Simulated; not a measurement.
# LiSi (doublet): wave-function methods side by side at distance Si1–Li2 = 1.993 Å, aug-cc-pVDZ

Aim: climb from Hartree-Fock through coupled cluster and multireference methods for LiSi (doublet) at one geometry and basis, and see what each rung misses.

Method: aug-cc-pVDZ, core rule «outside noble gas», up to 6 orbitals frozen; program: unnamed code, Gaussian basis.

To be run: UHF; CCSD(T) on ROHF; CCSD(T) on UHF; BCCD(T) on ROHF; CISD as a restricted active space (open shells left free, so some higher excitations enter); CCSDT(Q) on ROHF; CCSDT(Q) on UHF; CASSCF and MRCISD+Q, 3 electrons in 3 orbitals; CASSCF and NEVPT2, 3 electrons in 3 orbitals; Full CI.

68 further runs of the same task are left out: 40 for a known fault of the program, 21 that didn't finish, 7 set aside as unsound or not needed. Runs told in other sessions of the task aren't counted.

## (1) The geometry

The geometry derives from a PBE0/def2-TZVP stationary point (not a proven minimum). One bond is set to the value named and the two fragments are kept rigid.

2 atoms, charge 0, spin multiplicity 2.

Atoms are counted from 1 here; the program's logs count them from 0.

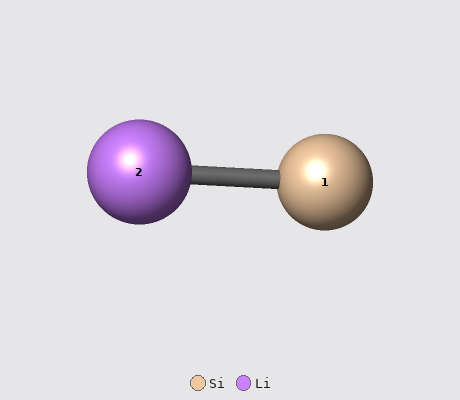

The geometry (silicon light orange, lithium purple); atoms are numbered from 1 in the order of the file.

Geometry (Å):

```
Si    0.00000    0.00000    0.00000
Li    0.00000    0.00000    1.99300
```

In the tables R marks a restricted open-shell determinant and U an unrestricted one; 'pair' is the active space of 3 electrons in 3 orbitals; energies count from the table's Hartree-Fock row.

## (2) UHF

The input, in.yaml:

```yaml
crystal:
  periodic: [false, false, false]
  atoms:
    - {symbol: Si, position_ang: [0.000000, 0.000000, 0.000000]}
    - {symbol: Li, position_ang: [0.000000, 0.000000, 1.993000]}
basis:
  gaussian: {orbitals: aug-cc-pVDZ}
magnetization: {spin_polarized: true, initial_magnetization: 1}
hamiltonian: {xc: hf}
output: {orbitals: {seedname: orbitals}}
```

Run with:

```sh
$ dft run in.yaml --threads 1 --pin off --events-out ev --progress --plain --max-ram 2393MiB
```

Output:

```text
Functional definition: HF
  name "HF"
  cite "Fock, Z. Phys. 61, 126 (1930) doi:10.1007/BF01340294"
  parent pbe
  exchange = exact_x
  correlation = 0
478 factors; integrals over basis functions are off by at most 3.3e-4 eV
mean field evaluation 1: about -8061.0922 eV, gradient 4.4e0 eV
mean field evaluation 2: about -8061.1071 eV, gradient 4.4e0 eV
mean field evaluation 4: about -8061.4084 eV, gradient 4.6e-1 eV
mean field evaluation 8: about -8061.4222 eV, gradient 4.0e-2 eV
mean field evaluation 16: about -8062.4275 eV, gradient 3.9e-1 eV
mean field evaluation 32: about -8061.3541 eV, gradient 4.5e-1 eV
mean field evaluation 64: about -8062.3417 eV, gradient 1.4e-1 eV
mean field evaluation 96: about -8057.0358 eV, gradient 4.0e0 eV
mean field evaluation 128: about -8062.3432 eV, gradient 4.1e-1 eV
mean field evaluation 160: about -8060.7895 eV, gradient 1.4e-1 eV
mean field evaluation 192: about -8061.4222 eV, gradient 2.5e-4 eV
mean field -8062.43332384 eV, -296.2889597377 hartree, gradient 4.6e-6 eV, S^2 1.792586; 11 other end points of the search recorded, 0 dependent functions left out
reference -8062.43332384 eV, -296.2889597377 hartree; 9, 8 occupied and 41, 42 virtual orbitals, 478 factors
Total energy: -8062.43332384 eV, -296.2889597377 hartree
```

Run time: 1.3 s. Hardware: 1 thread of Arm Neoverse V1, shared host.

From the report: ⟨S²⟩ of the determinant 1.793 (pure doublet: 0.75). The determinant of HF (⟨S²⟩ 1.79) is far from a pure spin state, so its energy mixes those of several spin states; that is harmless only where they are near-degenerate.

## (3) CCSD(T) on ROHF

The input, in.yaml:

```yaml
crystal:
  periodic: [false, false, false]
  atoms:
    - {symbol: Si, position_ang: [0.000000, 0.000000, 0.000000]}
    - {symbol: Li, position_ang: [0.000000, 0.000000, 1.993000]}
basis:
  gaussian: {orbitals: aug-cc-pVDZ}
magnetization: {spin_polarized: false, initial_magnetization: 1}
correlation: {method: ccsd_t, electrons: outside_noble_gas}
```

Same command.

Output, cut to the lines that bear on the results:

```text
Functional definition: HF
  name "HF"
  cite "Fock, Z. Phys. 61, 126 (1930) doi:10.1007/BF01340294"
  parent pbe
[...]
478 factors; integrals over basis functions are off by at most 3.3e-4 eV
[...]
mean field -8061.33514457 eV, -296.2486023937 hartree, gradient 2.2e-6 eV, S^2 0.750000; 19 other end points of the search recorded, 0 dependent functions left out
[...]
determinant -8061.33514457 eV, -296.2486023937 hartree, with singles and doubles -8064.01538761 eV, -296.3470995088 hartree
determinant -8061.11663458 eV, -296.2405722998 hartree, with singles and doubles -8063.75363424 eV, -296.3374802498 hartree
determinant -8060.70200122 eV, -296.2253348049 hartree, with singles and doubles -8063.58680869 eV, -296.3313495239 hartree
determinant -8059.09291047 eV, -296.1662018104 hartree, with singles and doubles -8061.59083179 eV, -296.2579987257 hartree
[...]
determinant -8061.33514457 eV, -296.2486023937 hartree, with singles and doubles -8064.02441209 eV, -296.3474311522 hartree
determinant -8061.11663458 eV, -296.2405722998 hartree, with singles and doubles -8063.76161965 eV, -296.3377737081 hartree
determinant -8060.70200122 eV, -296.2253348049 hartree, with singles and doubles -8063.61374492 eV, -296.3323394122 hartree
[...]
unrestricted determinant -8062.43332384 eV, -296.2889597377 hartree, S^2 1.7926
6 core orbitals not correlated: weight in the atoms' cores, before any rotation towards them, 1.000 or more for the frozen orbitals, at most 0.000 for the correlated occupied ones
reference -8061.33514457 eV, -296.2486023937 hartree; 3, 2 occupied and 41, 42 virtual orbitals, 478 factors
second order -1.92749262 eV of doubles, -0.05131474 eV of singles
cycle   1  -2.68926783 eV  change   -3.1e-7 eV  update   2.7e-6
perturbative correction -0.11703144 eV, -0.0043008260 hartree
Total energy: -8064.14144383 eV, -296.3517319895 hartree
```

Wall time 6.5 s (1 thread of Arm Neoverse V1, shared host).

From the report: correlation -2.8063 eV; T1 0.026; largest double amplitude 0.13.

## (4) CCSD(T) on UHF

Edit in.yaml of step 3 so:

```diff
@@ -7,3 +7,3 @@
   gaussian: {orbitals: aug-cc-pVDZ}
-magnetization: {spin_polarized: false, initial_magnetization: 1}
+magnetization: {spin_polarized: true, initial_magnetization: 1}
 correlation: {method: ccsd_t, electrons: outside_noble_gas}
```

The command is unchanged.

Output, cut to the lines that bear on the results:

```text
Functional definition: HF
  name "HF"
  cite "Fock, Z. Phys. 61, 126 (1930) doi:10.1007/BF01340294"
  parent pbe
[...]
478 factors; integrals over basis functions are off by at most 3.3e-4 eV
[...]
mean field -8062.43332384 eV, -296.2889597377 hartree, gradient 1.9e-6 eV, S^2 1.792586; 25 other end points of the search recorded, 0 dependent functions left out
determinant -8062.43332384 eV, -296.2889597377 hartree, with singles and doubles -8064.56157348 eV, -296.3671714691 hartree
determinant -8062.32687822 eV, -296.2850479330 hartree, with singles and doubles -8064.53601581 eV, -296.3662322422 hartree
determinant -8062.25786817 eV, -296.2825118604 hartree, with singles and doubles -8064.49191532 eV, -296.3646115791 hartree
determinant -8061.21713359 eV, -296.2442655704 hartree, with singles and doubles -8063.76561079 eV, -296.3379203798 hartree
[...]
determinant -8062.43332384 eV, -296.2889597377 hartree, with singles and doubles -8064.58775633 eV, -296.3681336713 hartree
determinant -8062.32687822 eV, -296.2850479330 hartree, with singles and doubles -8064.55447905 eV, -296.3669107538 hartree
determinant -8062.25786817 eV, -296.2825118604 hartree, with singles and doubles -8064.51898238 eV, -296.3656062753 hartree
6 core orbitals not correlated: weight in the atoms' cores, before any rotation towards them, 1.000 or more for the frozen orbitals, at most 0.000 for the correlated occupied ones
reference -8062.32687822 eV, -296.2850479330 hartree; 3, 2 occupied and 41, 42 virtual orbitals, 478 factors
second order -1.47535073 eV of doubles, -0.00000000 eV of singles
cycle   1  -2.22759980 eV  change    1.0e-6 eV  update   5.2e-6
perturbative correction -0.21367124 eV, -0.0078522731 hartree
WARN: the results are in doubt because among natural orbitals full CI differs from the method by +0.840 eV
Total energy: -8064.76814925 eV, -296.3747629887 hartree
In doubt: among natural orbitals full CI differs from the method by +0.840 eV
```

Run time: 12 s. Hardware: 1 thread of Arm Neoverse V1, shared host.

From the report: ⟨S²⟩ of the determinant 1.792 (pure doublet: 0.75); correlation -2.4413 eV; T1 0.019; largest double amplitude 0.13. The determinant of CCSD(T) (⟨S²⟩ 1.79) is far from a pure spin state, so its energy mixes those of several spin states; high orders of coupled cluster remove much of that, low ones don't. The program marks this result as in doubt; its last lines say why.

## (5) BCCD(T) on ROHF

The input, in.yaml:

```yaml
crystal:
  periodic: [false, false, false]
  atoms:
    - {symbol: Si, position_ang: [0.000000, 0.000000, 0.000000]}
    - {symbol: Li, position_ang: [0.000000, 0.000000, 1.993000]}
basis:
  gaussian: {orbitals: aug-cc-pVDZ}
magnetization: {spin_polarized: false, initial_magnetization: 1}
correlation: {method: bccd_t, electrons: outside_noble_gas}
```

The command is unchanged.

Output, cut to the lines that bear on the results:

```text
Functional definition: HF
  name "HF"
  cite "Fock, Z. Phys. 61, 126 (1930) doi:10.1007/BF01340294"
  parent pbe
[...]
478 factors; integrals over basis functions are off by at most 3.3e-4 eV
[...]
mean field -8061.33514457 eV, -296.2486023937 hartree, gradient 2.2e-6 eV, S^2 0.750000; 19 other end points of the search recorded, 0 dependent functions left out
[...]
determinant -8061.33514457 eV, -296.2486023937 hartree, with singles and doubles -8064.01538761 eV, -296.3470995088 hartree
determinant -8061.11663458 eV, -296.2405722998 hartree, with singles and doubles -8063.75363424 eV, -296.3374802498 hartree
determinant -8060.70200122 eV, -296.2253348049 hartree, with singles and doubles -8063.58680869 eV, -296.3313495239 hartree
determinant -8059.09291047 eV, -296.1662018104 hartree, with singles and doubles -8061.59083179 eV, -296.2579987257 hartree
[...]
determinant -8061.33514457 eV, -296.2486023937 hartree, with singles and doubles -8064.02441209 eV, -296.3474311522 hartree
determinant -8061.11663458 eV, -296.2405722998 hartree, with singles and doubles -8063.76161965 eV, -296.3377737081 hartree
determinant -8060.70200122 eV, -296.2253348049 hartree, with singles and doubles -8063.61374492 eV, -296.3323394122 hartree
[...]
unrestricted determinant -8062.43332384 eV, -296.2889597377 hartree, S^2 1.7926
6 core orbitals not correlated: weight in the atoms' cores, before any rotation towards them, 1.000 or more for the frozen orbitals, at most 0.000 for the correlated occupied ones
reference -8061.33514457 eV, -296.2486023937 hartree; 3, 2 occupied and 41, 42 virtual orbitals, 478 factors
second order -1.92749262 eV of doubles, -0.05131474 eV of singles
cycle   1  -2.69111134 eV  change   -1.8e-3 eV  update   3.2e-3
[...]
cycle  11  -2.68975803 eV  change    1.3e-6 eV  update   2.3e-6
perturbative correction -0.11533166 eV, -0.0042383605 hartree
Total energy: -8064.14023426 eV, -296.3516875384 hartree
```

Wall time 7.5 s (1 thread of Arm Neoverse V1, shared host).

From the report: correlation -2.8051 eV; largest double amplitude 0.14.

## (6) CISD as a restricted active space (open shells left free, so some higher excitations enter)

Edit in.yaml of step 5 so:

```diff
@@ -8,2 +8,2 @@
 magnetization: {spin_polarized: false, initial_magnetization: 1}
-correlation: {method: bccd_t, electrons: outside_noble_gas}
+correlation: {active_space: {ras: {orbitals: [2, 1, 41], electrons: 5, max_holes: 2, max_particles: 2}, fixed_orbitals: true}}
```

The command is unchanged.

Output, cut to the lines that bear on the results:

```text
Functional definition: HF
  name "HF"
  cite "Fock, Z. Phys. 61, 126 (1930) doi:10.1007/BF01340294"
  parent pbe
[...]
478 factors; integrals over basis functions are off by at most 3.3e-4 eV
[...]
mean field -8061.33514457 eV, -296.2486023937 hartree, gradient 2.2e-6 eV, S^2 0.750000; 17 other end points of the search recorded, 0 dependent functions left out
reference -8061.33514457 eV, -296.2486023937 hartree; 9, 8 occupied and 41, 42 virtual orbitals, 478 factors
state -8063.90102097 eV, -296.3428966120 hartree
Total energy: -8063.90102097 eV, -296.3428966120 hartree
```

Wall time 2.1 s (1 thread of Arm Neoverse V1, shared host).

From the report: 5,420 determinants.

## (7) CCSDT(Q) on ROHF

Edit in.yaml of step 6 so:

```diff
@@ -8,2 +8,2 @@
 magnetization: {spin_polarized: false, initial_magnetization: 1}
-correlation: {active_space: {ras: {orbitals: [2, 1, 41], electrons: 5, max_holes: 2, max_particles: 2}, fixed_orbitals: true}}
+correlation: {method: ccsdt_q, electrons: outside_noble_gas}
```

Same command.

Output, cut to the lines that bear on the results:

```text
Functional definition: HF
  name "HF"
  cite "Fock, Z. Phys. 61, 126 (1930) doi:10.1007/BF01340294"
  parent pbe
[...]
818 factors; integrals over basis functions are off by at most 2.4e-7 eV
[...]
mean field -8061.33514749 eV, -296.2486025012 hartree, gradient 2.2e-6 eV, S^2 0.750000; 19 other end points of the search recorded, 0 dependent functions left out
[...]
determinant -8061.33514749 eV, -296.2486025012 hartree, with singles and doubles -8064.01539429 eV, -296.3470997543 hartree
determinant -8061.11663798 eV, -296.2405724245 hartree, with singles and doubles -8063.75364125 eV, -296.3374805072 hartree
determinant -8060.70200564 eV, -296.2253349674 hartree, with singles and doubles -8063.58681991 eV, -296.3313499363 hartree
determinant -8059.09291420 eV, -296.1662019476 hartree, with singles and doubles -8061.59083857 eV, -296.2579989748 hartree
[...]
determinant -8061.33514749 eV, -296.2486025012 hartree, with singles and doubles -8064.02441712 eV, -296.3474313370 hartree
determinant -8061.11663798 eV, -296.2405724245 hartree, with singles and doubles -8063.76162398 eV, -296.3377738675 hartree
determinant -8060.70200564 eV, -296.2253349674 hartree, with singles and doubles -8063.61375302 eV, -296.3323397096 hartree
unrestricted determinant -8062.43332880 eV, -296.2889599197 hartree, S^2 1.7926
6 core orbitals not correlated: weight in the atoms' cores, before any rotation towards them, 1.000 or more for the frozen orbitals, at most 0.000 for the correlated occupied ones
reference -8061.33514749 eV, -296.2486025012 hartree; 3, 2 occupied and 41, 42 virtual orbitals, 818 factors
second order -1.92749767 eV of doubles, -0.05131475 eV of singles
cycle   1  -2.41773186 eV  change   -4.4e-1 eV  update   7.7e-2
[...]
cycle  29  -2.88143539 eV  change    2.3e-7 eV  update   3.4e-7
perturbative correction -0.01224214 eV, -0.0004498902 hartree
Total energy: -8064.22882502 eV, -296.3549431890 hartree
```

Run time: 26 s. Hardware: 1 thread of Arm Neoverse V1, shared host; peak memory 0.25 GiB.

From the report: correlation -2.8937 eV; T1 0.029; largest double amplitude 0.27.

[end of part 1 of 2]
